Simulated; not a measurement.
# Bands of BP along high-symmetry lines by PBEsol, LDA and r²SCAN

BP, cubic, space group F4̄3m (No. 216); a = 4.538 Å. The same cell and path were run with PBEsol, LDA and r²SCAN. Each set has its zero at its own valence-band top.

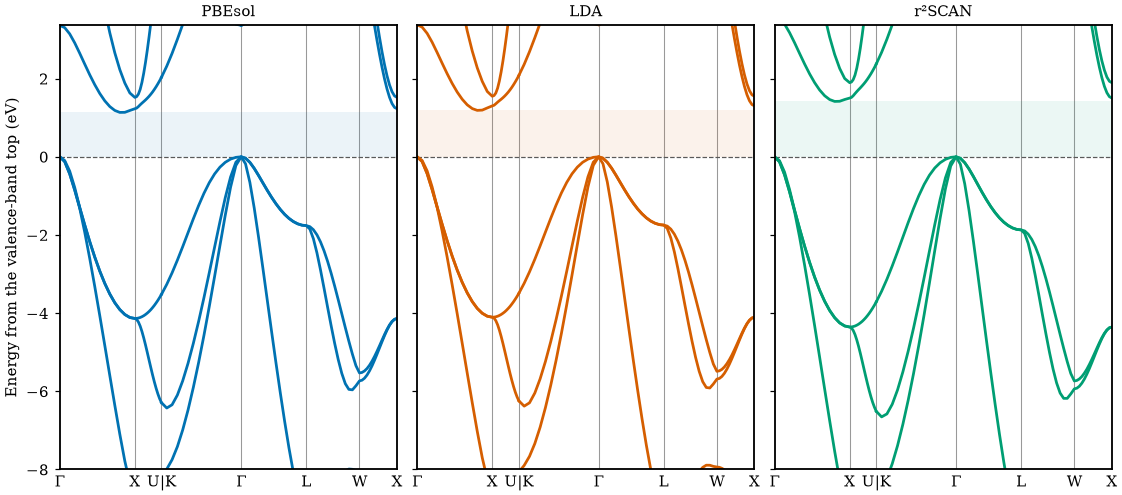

| functional | gap on the path (eV) | smallest vertical gap (eV) | valence top | conduction bottom |
| --- | --- | --- | --- | --- |
| PBEsol | 1.14 | 3.36 | Γ | between X and Γ (about 20 % of the way from X) |
| LDA | 1.19 | 3.38 | Γ | between X and Γ (about 20 % of the way from X) |
| r²SCAN | 1.42 | 3.60 | Γ | between X and Γ (about 20 % of the way from X) |

r²SCAN gives the widest gap on this path, 1.42 eV, and PBEsol the narrowest, 1.14 eV: 0.28 eV apart. Both band edges stay at the same points.

Values given without a source come from calculations.

What the underlying runs cost (SCF, bands and DOS, BP, 2 atoms, k-mesh 10×10×10, dense mesh 18×18×18), all on 2 threads of Arm Neoverse V1, shared host:

| level | cutoff | wall time |
| --- | --- | --- |
| PBEsol | 420 eV | 4 s |
| r2SCAN | 500 eV | 6.8 s |
| LDA | 420 eV | 4.1 s |
